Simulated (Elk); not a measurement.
# CaF₂: which peaks come from the k-mesh?

Fluorite (CaF₂) in the cubic space group Fm3̄m, a = 5.462 Å. Two runs with PBE in Elk differ in the mesh of k-points alone. The plot shows ε₂, with Lorentzian lines of 0.30 eV full width.

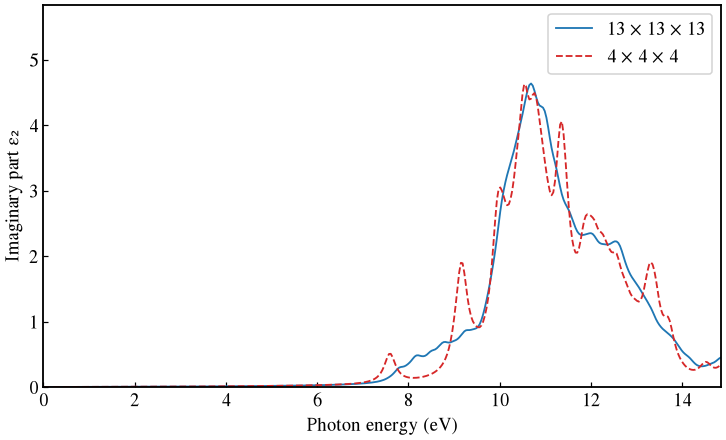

The two curves differ by up to 24 % of the tallest peak. The coarse mesh has peaks at 9.2 and 13.3 eV where the fine one gives less than two thirds of the height. With few points each transition shows as a line of its own, so such peaks belong largely to the sampling, not to the crystal. The dielectric constant ε∞ is less sensitive: 2.23 on both meshes.

Values given without a source come from calculations.

Wall times in the study that this comes from, which may hold more runs than are used here (Elk, PBE, LAPW, CaF2, 3 atoms), all on 4 threads of Arm Neoverse V2, shared host:

| run | k-mesh | wall time |
| --- | --- | --- |
| SCF | 4×4×4 | 3.4 s |
| independent-particle spectrum | 4×4×4 | 0.24 s |
| SCF | 13×13×13 | 9.7 s |
| independent-particle spectrum | 13×13×13 | 3.7 s |

Each time is that of one step. Some steps read the files of earlier runs, which need not all be listed here.
